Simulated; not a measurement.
# The crystal structure of RbZn₄As₃

RbZn₄As₃ in the tetragonal space group P4/mmm, a = 4.122 Å and c = 10.263 Å. This is the relaxed structure, by PBEsol.

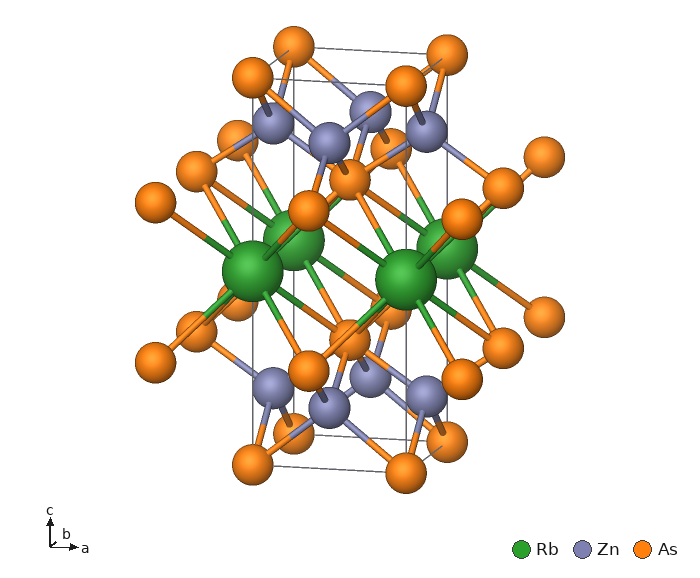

Thin lines mark the conventional cell. Atoms beyond the cell are drawn where they complete the neighbours of those inside.

Around each Rb lie eight As, at the corners of a cube, 3.61 Å away. Each Zn has four As neighbours, two at 2.48 Å and two at 2.62 Å, at the corners of a tetrahedron. The RbAs₈ cubes share faces and edges with one another. The ZnAs₄ tetrahedra share edges and corners with one another. Taken together, the bonds run through the whole crystal in three dimensions.

The conventional cell holds 1 formula unit in 174.4 Å³, which makes a density of 5.45 g/cm³.

Measured cost: 3.8 min on 4 threads of Arm Neoverse V1, shared host (cell relaxation, PBEsol, RbZn4As3, 8 atoms, k-mesh 8×8×4, cutoff 1142.9 eV).
